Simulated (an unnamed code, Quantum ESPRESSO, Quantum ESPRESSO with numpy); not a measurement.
# GaN: band edges in two programs, part 3 of 4

Wanted: the same band-edge quantities of GaN from two programs at one cell.

Quantum ESPRESSO 7.5 and the unnamed code; DFT LDA, scalar-relativistic, plane waves, PseudoDojo norm-conserving pseudopotentials.

So far, gap on the ground-state mesh (eV): step 2 (ground state, Quantum ESPRESSO) 2.01.

### 6. Deformation potentials, Quantum ESPRESSO

Levels of different cells share no zero. Differences between bands need none; single edges are taken against the potential at the nuclei.

This step gave:

| Item | Value |
| --- | --- |
| bulk modulus | 203.4 GPa |
| conduction volume potential | -6.381 eV, from the electrostatic potential at the nuclei |
| valence volume potential | 0.253 eV, from the electrostatic potential at the nuclei |
| C11 | 290 GPa |
| C12 | 159.4 GPa |
| C44 | 160.7 GPa |
| shear deformation potential b | -1.603 eV (Bir-Pikus, valence band at Γ) |
| shear deformation potential d | -3.932 eV (Bir-Pikus, valence band at Γ) |
| effective acoustic potentials | 6.38, 5.55 eV, electrons and holes, as the scattering model takes them: the volume part, with a shear part where a uniaxial potential or b and d were obtained; below cubic symmetry the r.m.s. over the strain directions that were run, each counted once |
| volume deformation potential of the gap | -6.634 eV, dE_gap/dlnV |
| pressure coefficient of the gap | 32.6 meV/GPa |

Central differences at +-0.01; hydro per unit volume strain; trig: xy = yz = xz; mean over a degenerate set; potential at the nuclei: smooth potential under a Gaussian of 0.2 Å, mean over atoms; neither reference gives absolute potentials. Deformation, by row:

| strain | band | point | kx (Å⁻¹) | ky (Å⁻¹) | kz (Å⁻¹) | dE/d(strain), from the electrostatic potential at the nuclei (eV) | the same from the deepest semicore band (eV) | lowest branch less the mean (eV) | highest branch less the mean (eV) |
| --- | --- | --- | --- | --- | --- | --- | --- | --- | --- |
| hydro | conduction | Γ | 0 | 0 | 0 | -6.381 | - | - | - |
| hydro | valence | Γ | 0 | 0 | 0 | 0.253 | - | 0 | 0 |
| zz | conduction | Γ | 0 | 0 | 0 | -6.384 | - | - | - |
| zz | valence | Γ | 0 | 0 | 0 | 0.256 | - | -3.206 | 1.603 |
| trig | conduction | Γ | 0 | 0 | 0 | -0.123 | - | - | - |
| trig | valence | Γ | 0 | 0 | 0 | 0.003 | - | -13.62 | 6.81 |

One per cent more volume, by uniform scaling, moves the gap of 2.01 eV by -66 meV.

### 7. Zone-centre phonons and dielectric response, Quantum ESPRESSO

Polar scattering is set by the two dielectric constants and the longitudinal optical modes, which linear response at the zone centre gives.

This step: DFT LDA, scalar-relativistic, plane waves, PseudoDojo norm-conserving pseudopotentials (Quantum ESPRESSO 7.5).

The input, ph.in:

```
phonons
&INPUTPH
  prefix = 'x'
  outdir = './tmp'
  fildyn = 'g.dyn'
  tr2_ph = 1.0d-16
  epsil  = .true.
/
0.000000000 0.000000000 0.000000000
```

The input, scf.in:

```
&CONTROL
  calculation = 'scf'
  prefix      = 'x'
  outdir      = './tmp'
  pseudo_dir  = './pseudo'
  tprnfor     = .true.
  tstress     = .true.
/
&SYSTEM
  ibrav       = 0
  nat         = 2
  ntyp        = 2
  ecutwfc     = 84.0
  occupations = 'fixed'
  nbnd        = 11
/
&ELECTRONS
  conv_thr         = 1.0d-12
  mixing_beta      = 0.7
  electron_maxstep = 100
/
ATOMIC_SPECIES
 Ga     69.7230  Ga.upf
 N      14.0070  N.upf
CELL_PARAMETERS angstrom
     0.000000000    2.226519994    2.226519994
     2.226519994    0.000000000    2.226519994
     2.226519994    2.226519994    0.000000000
ATOMIC_POSITIONS crystal
 Ga     0.000000000   0.000000000   0.000000000
 N      0.750000000   0.750000000   0.750000000
K_POINTS automatic
 10 10 10 0 0 0
```

On the command line:

```sh
OMP_NUM_THREADS=1 mpirun -n 4 ph.x -nk 4 -in ph.in > ph.out
```

The program printed:

```text
[banner, memory and clock lines left out]
Program PHONON v.7.5

     ./tmp/x.save/

     IMPORTANT: XC functional enforced from input :
     Exchange-correlation= PW
                           (   1   4   0   0   0   0   0)
     Any further DFT definition will be discarded
     Please, verify this is what you really want

     G-vector sticks info

     Reading collected, re-writing distributed wavefunctions in ./tmp/

     Number and degeneracy of irreps per q-point
       N         xq(1)         xq(2)         xq(3)   N irreps
       1   0.000000000   0.000000000   0.000000000       2
        3   3

     Calculation of q =    0.0000000   0.0000000   0.0000000

     phonons

     bravais-lattice index     =            0
     lattice parameter (alat)  =       5.9503  a.u.
     unit-cell volume          =     148.9726 (a.u.)^3
     number of atoms/cell      =            2
     number of atomic types    =            2
     kinetic-energy cut-off    =      84.0000  Ry
     charge density cut-off    =     336.0000  Ry
     convergence threshold     =      1.0E-16
     beta                      =       0.7000
     number of iterations used =            4
     Exchange-correlation= PW
                           (   1   4   0   0   0   0   0)

     celldm(1)=    5.95032  celldm(2)=    0.00000  celldm(3)=    0.00000
     celldm(4)=    0.00000  celldm(5)=    0.00000  celldm(6)=    0.00000

     crystal axes: (cart. coord. in units of alat)
               a(1) = (  0.0000  0.7071  0.7071 )
               a(2) = (  0.7071  0.0000  0.7071 )
               a(3) = (  0.7071  0.7071  0.0000 )

     reciprocal axes: (cart. coord. in units 2 pi/alat)
               b(1) = ( -0.7071  0.7071  0.7071 )
               b(2) = (  0.7071 -0.7071  0.7071 )
               b(3) = (  0.7071  0.7071 -0.7071 )

     Atoms inside the unit cell:

     Cartesian axes

     site n.  atom      mass           positions (alat units)
        1  Ga     69.7230   tau(    1) = (    0.00000    0.00000    0.00000  )
        2  N      14.0070   tau(    2) = (    1.06066    1.06066    1.06066  )

     Computing dynamical matrix for
                    q = (   0.0000000   0.0000000   0.0000000 )

     25 Sym.Ops. (with q -> -q+G )

     G cutoff =  301.3426  (  15473 G-vectors)     FFT grid: ( 36, 36, 36)
     number of k points=    47
                       cart. coord. in units 2pi/alat
        k(    1) = (   0.0000000   0.0000000   0.0000000), wk =   0.0020000
        k(    2) = (   0.0707107   0.0707107  -0.0707107), wk =   0.0160000
        k(    3) = (   0.1414214   0.1414214  -0.1414214), wk =   0.0160000
        k(    4) = (   0.2121320   0.2121320  -0.2121320), wk =   0.0160000
        k(    5) = (   0.2828427   0.2828427  -0.2828427), wk =   0.0160000
        k(    6) = (  -0.3535534  -0.3535534   0.3535534), wk =   0.0080000
        k(    7) = (   0.1414214  -0.0000000   0.0000000), wk =   0.0120000
        k(    8) = (   0.2121320   0.0707107  -0.0707107), wk =   0.0480000
        k(    9) = (   0.2828427   0.1414214  -0.1414214), wk =   0.0480000
        k(   10) = (   0.3535534   0.2121320  -0.2121320), wk =   0.0480000
        k(   11) = (  -0.2828427  -0.4242641   0.4242641), wk =   0.0480000
        k(   12) = (  -0.2121320  -0.3535534   0.3535534), wk =   0.0480000
        k(   13) = (  -0.1414214  -0.2828427   0.2828427), wk =   0.0480000
        k(   14) = (  -0.0707107  -0.2121320   0.2121320), wk =   0.0480000
        k(   15) = (   0.0000000  -0.1414214   0.1414214), wk =   0.0240000
        k(   16) = (   0.2828427  -0.0000000   0.0000000), wk =   0.0120000
[...]
k(   40) = (   0.0000000  -0.2828427   0.4242641), wk =   0.0480000
        k(   41) = (  -0.1414214  -0.5656854   0.7071068), wk =   0.0480000
        k(   42) = (  -0.0707107  -0.4949747   0.6363961), wk =   0.0960000
        k(   43) = (   0.0000000  -0.4242641   0.5656854), wk =   0.0480000
        k(   44) = (  -0.7071068   0.1414214   0.0000000), wk =   0.0240000
        k(   45) = (  -0.1414214  -0.4242641   0.7071068), wk =   0.0480000
        k(   46) = (  -0.0707107  -0.3535534   0.6363961), wk =   0.0480000
        k(   47) = (  -0.7071068   0.2828427   0.0000000), wk =   0.0240000

     PseudoPot. # 1 for Ga read from file:
     ./pseudo/Ga.upf
     Pseudo is Norm-conserving + core correction, Zval = 13.0
     Using radial grid of 1858 points,  6 beta functions with:
                l(1) =   0
                l(2) =   0
                l(3) =   1
                l(4) =   1
                l(5) =   2
                l(6) =   2

     PseudoPot. # 2 for N  read from file:
     ./pseudo/N.upf
     Pseudo is Norm-conserving + core correction, Zval =  5.0
     Using radial grid of 1058 points,  4 beta functions with:
                l(1) =   0
                l(2) =   0
                l(3) =   1
                l(4) =   1

     Mode symmetry, T_d (-43m)  point group:

     Electric field:
     Dielectric constant
     Born effective charges as d Force / d E

     Atomic displacements:
     There are    2 irreducible representations

     Representation     1      3 modes -  To be done

     Representation     2      3 modes -  To be done

     Alpha used in Ewald sum =   2.8000

     Electric Fields Calculation

      thresh= 1.000E-02 alpha_mix =  0.700 |ddv_scf|^2 =  5.236E-08

      thresh= 2.288E-05 alpha_mix =  0.700 |ddv_scf|^2 =  3.390E-09

      thresh= 5.822E-06 alpha_mix =  0.700 |ddv_scf|^2 =  2.075E-10

      thresh= 1.440E-06 alpha_mix =  0.700 |ddv_scf|^2 =  2.050E-12

      thresh= 1.432E-07 alpha_mix =  0.700 |ddv_scf|^2 =  8.592E-14

      thresh= 2.931E-08 alpha_mix =  0.700 |ddv_scf|^2 =  6.670E-16

      thresh= 2.583E-09 alpha_mix =  0.700 |ddv_scf|^2 =  1.989E-17

     End of electric fields calculation

          Dielectric constant in cartesian axis

          (       5.793043705      -0.000000000      -0.000000000 )
          (      -0.000000000       5.793043705      -0.000000000 )
          (      -0.000000000      -0.000000000       5.793043705 )

          Effective charges (d Force / dE) in cartesian axis without acoustic sum rule applied (asr)

           atom    1  Ga    Mean Z*:        2.64526
      Ex  (        2.64526        0.00000        0.00000 )
      Ey  (        0.00000        2.64526        0.00000 )
      Ez  (        0.00000        0.00000        2.64526 )
           atom    2  N     Mean Z*:       -2.64795
      Ex  (       -2.64795       -0.00000       -0.00000 )
      Ey  (       -0.00000       -2.64795        0.00000 )
      Ez  (       -0.00000        0.00000       -2.64795 )

          Effective charges Sum: Mean:       -0.00270
             -0.00270       -0.00000        0.00000
             -0.00000       -0.00270        0.00000
              0.00000        0.00000       -0.00270

          Effective charges (d Force / dE) in cartesian axis with asr applied:
           atom    1  Ga    Mean Z*:        2.64661
      E*x (        2.64661        0.00000        0.00000 )
      E*y (        0.00000        2.64661        0.00000 )
      E*z (        0.00000        0.00000        2.64661 )
           atom    2  N     Mean Z*:       -2.64661
      E*x (       -2.64661       -0.00000       -0.00000 )
      E*y (       -0.00000       -2.64661       -0.00000 )
      E*z (       -0.00000       -0.00000       -2.64661 )

     Representation #   1 modes #   1   2   3

     Self-consistent Calculation

      thresh= 1.000E-02 alpha_mix =  0.700 |ddv_scf|^2 =  5.380E-07

      thresh= 7.335E-05 alpha_mix =  0.700 |ddv_scf|^2 =  1.060E-08

      thresh= 1.029E-05 alpha_mix =  0.700 |ddv_scf|^2 =  3.065E-10

      thresh= 1.751E-06 alpha_mix =  0.700 |ddv_scf|^2 =  1.594E-11

      thresh= 3.993E-07 alpha_mix =  0.700 |ddv_scf|^2 =  1.419E-13

      thresh= 3.767E-08 alpha_mix =  0.700 |ddv_scf|^2 =  5.884E-16

      thresh= 2.426E-09 alpha_mix =  0.700 |ddv_scf|^2 =  1.583E-17

     End of self-consistent calculation

     Convergence has been achieved

     Representation #   2 modes #   4   5   6

     Self-consistent Calculation

      thresh= 1.000E-02 alpha_mix =  0.700 |ddv_scf|^2 =  6.877E-06

      thresh= 2.622E-04 alpha_mix =  0.700 |ddv_scf|^2 =  9.585E-07

      thresh= 9.790E-05 alpha_mix =  0.700 |ddv_scf|^2 =  3.068E-09

      thresh= 5.539E-06 alpha_mix =  0.700 |ddv_scf|^2 =  1.983E-11

      thresh= 4.453E-07 alpha_mix =  0.700 |ddv_scf|^2 =  6.093E-14

      thresh= 2.468E-08 alpha_mix =  0.700 |ddv_scf|^2 =  1.007E-15

      thresh= 3.174E-09 alpha_mix =  0.700 |ddv_scf|^2 =  9.159E-18

     End of self-consistent calculation

     Convergence has been achieved

     Number of q in the star =    1
     List of q in the star:
          1   0.000000000   0.000000000   0.000000000

          Dielectric constant in cartesian axis

          (       5.793043705      -0.000000000      -0.000000000 )
          (      -0.000000000       5.793043705      -0.000000000 )
          (      -0.000000000      -0.000000000       5.793043705 )

          Effective charges (d Force / dE) in cartesian axis without acoustic sum rule applied (asr)

           atom    1  Ga    Mean Z*:        2.64526
      Ex  (        2.64526        0.00000        0.00000 )
      Ey  (        0.00000        2.64526        0.00000 )
      Ez  (        0.00000        0.00000        2.64526 )
           atom    2  N     Mean Z*:       -2.64795
      Ex  (       -2.64795       -0.00000       -0.00000 )
      Ey  (       -0.00000       -2.64795        0.00000 )
      Ez  (       -0.00000        0.00000       -2.64795 )

          Effective charges Sum: Mean:       -0.00270
             -0.00270       -0.00000        0.00000
             -0.00000       -0.00270        0.00000
              0.00000        0.00000       -0.00270

          Effective charges (d Force / dE) in cartesian axis with asr applied:
           atom    1  Ga    Mean Z*:        2.64661
      E*x (        2.64661        0.00000        0.00000 )
      E*y (        0.00000        2.64661        0.00000 )
      E*z (        0.00000        0.00000        2.64661 )
           atom    2  N     Mean Z*:       -2.64661
      E*x (       -2.64661       -0.00000       -0.00000 )
      E*y (       -0.00000       -2.64661       -0.00000 )
      E*z (       -0.00000       -0.00000       -2.64661 )

     Diagonalizing the dynamical matrix

     q = (    0.000000000   0.000000000   0.000000000 )

 **************************************************************************
     freq (    1) =       0.122540 [THz] =       4.087501 [cm-1]
     freq (    2) =       0.122540 [THz] =       4.087501 [cm-1]
     freq (    3) =       0.122540 [THz] =       4.087501 [cm-1]
     freq (    4) =      16.602690 [THz] =     553.806112 [cm-1]
     freq (    5) =      16.602690 [THz] =     553.806112 [cm-1]
     freq (    6) =      16.602690 [THz] =     553.806112 [cm-1]
 **************************************************************************

     Mode symmetry, T_d (-43m)  point group:

     freq (   1-   3) =          4.1  [cm-1]   --> T_2  G_15 P_4   I+R
     freq (   4-   6) =        553.8  [cm-1]   --> T_2  G_15 P_4   I+R
```

Numbers from this step:

| Quantity | Value |
| --- | --- |
| Γ frequencies | 4.09, 4.09, 4.09, 553.8, 553.8, 553.8 cm⁻¹ (negative: imaginary), no sum rule, no LO-TO term |
| Γ symmetry | T_2 G_15 P_4 I+R, T_2 G_15 P_4 I+R, T_2 G_15 P_4 I+R, T_2 G_15 P_4 I+R, T_2 G_15 P_4 I+R, T_2 G_15 P_4 I+R |

ε∞:

```
5.79 0.00 0.00
0.00 5.79 0.00
0.00 0.00 5.79
```

Born charge (rows field, columns displacement), before the sum rule (e), principal values of the symmetric part by kind of site:

| atom | atoms with these values | low | middle | high | mean |
| --- | --- | --- | --- | --- | --- |
| Ga1 | 1 | 2.65 | 2.65 | 2.65 | 2.65 |
| N2 | 1 | -2.65 | -2.65 | -2.65 | -2.65 |

In full for Ga1:

```
2.65 0.00 0.00
0.00 2.65 0.00
0.00 0.00 2.65
```

Normalised displacements of the dynamical-matrix file; no sum rule. The modes at Γ (shares of kinetic energy by element, %):

| mode | frequency (cm⁻¹) | symmetry | Ga % | N % |
| --- | --- | --- | --- | --- |
| 1 | 4.1 | T_2 G_15 P_4 I+R | 83 | 17 |
| 2 | 4.1 | T_2 G_15 P_4 I+R | 83 | 17 |
| 3 | 4.1 | T_2 G_15 P_4 I+R | 83 | 17 |
| 4 | 553.8 | T_2 G_15 P_4 I+R | 17 | 83 |
| 5 | 553.8 | T_2 G_15 P_4 I+R | 17 | 83 |
| 6 | 553.8 | T_2 G_15 P_4 I+R | 17 | 83 |

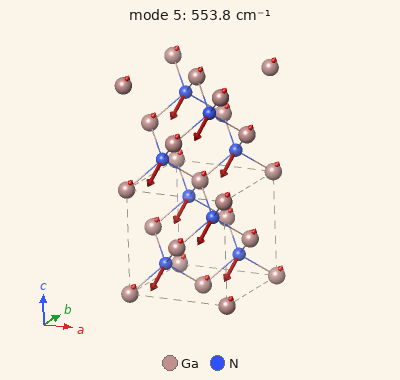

Displacement patterns of mode 5 at Γ; arrows are exaggerated. Bonds to atoms that aren't drawn are left out. 1×1×2 conventional cells are drawn. Some periodic images of atoms are drawn too.

### 8. Modes, infrared intensities and the static constant, Quantum ESPRESSO

The dynamical matrix is diagonalised with the sum rule, and the modes' dipoles give the ionic part of the static constant.

The input, dynmat.in:

```
&INPUT
  fildyn = 'g.dyn'
  asr    = 'simple'
  fileig = 'dynmat.eig'
  lperm  = .true.
/
```

On the command line:

```sh
dynmat.x -in dynmat.in > dynmat.out
```

The program printed:

```text
[banner, memory and clock lines left out]
Program DYNMAT v.7.5

     Reading Dynamical Matrix from file g.dyn
     ...Force constants read
     ...epsilon and Z* read
     A direction for q was not specified:TO-LO splitting will be absent

     Polarizability (A^3 units)
     multiply by 0.384959 for Clausius-Mossotti correction
         8.419985   -0.000000   -0.000000
        -0.000000    8.419985   -0.000000
        -0.000000   -0.000000    8.419985

     IR activities are in (D/A)^2/amu units

# mode   [cm-1]    [THz]      IR
    1     -0.00   -0.0000    0.0000
    2     -0.00   -0.0000    0.0000
    3     -0.00   -0.0000    0.0000
    4    553.81   16.6028   13.8550
    5    553.81   16.6028   13.8550
    6    553.81   16.6028   13.8550

Electronic dielectric permittivity tensor (relative, adimensional)
         5.793044   -0.000000   -0.000000
        -0.000000    5.793044   -0.000000
        -0.000000   -0.000000    5.793044

 ... with zone-center polar mode contributions
        10.157502    0.000000    0.000000
         0.000000   10.157502    0.000000
         0.000000    0.000000   10.157502
```

This step gave:

```
frequencies : 0, 0, 0, 553.8, 553.8, 553.8 cm⁻¹
```

Unit eigenvectors of the mass-weighted matrix after the sum rule; no LO-TO term. Modes at Γ, with each element's share of the kinetic energy:

| mode | frequency (cm⁻¹) | symmetry | Ga % | N % |
| --- | --- | --- | --- | --- |
| 1 | 0.0 | T_2 G_15 P_4 I+R | 83 | 17 |
| 2 | 0.0 | T_2 G_15 P_4 I+R | 83 | 17 |
| 3 | 0.0 | T_2 G_15 P_4 I+R | 83 | 17 |
| 4 | 553.8 | T_2 G_15 P_4 I+R | 17 | 83 |
| 5 | 553.8 | T_2 G_15 P_4 I+R | 17 | 83 |
| 6 | 553.8 | T_2 G_15 P_4 I+R | 17 | 83 |

Each mode apart, no LO-TO term. Infrared lines, with heights relative to the strongest:

| position (cm⁻¹) | lines merged | label | IR intensity, relative |
| --- | --- | --- | --- |
| 554 | 3 | T_2 G_15 P_4 I+R | 100 |

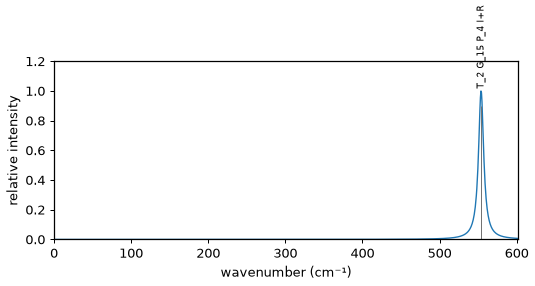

The infrared spectrum, broadened with Lorentzians of width 8 cm⁻¹; bars mark the lines.

ε₀ (ions relaxed, fixed cell):

```
10.16  0.00  0.00
 0.00 10.16  0.00
 0.00  0.00 10.16
```

(Part 3 of 4 ends here.)

[Launcher and loader lines and one remark on files are left out of these logs.]

[Logs are printed without paths, hosts, clocks, repeated set-up lines and the standing remarks that a program may print on its own settings, such as how far it seeks lower states.]

[Hosts, paths, dates, database ids (printed as entryN), source tags and the programs' standing remarks are cut or masked in the printed files.]
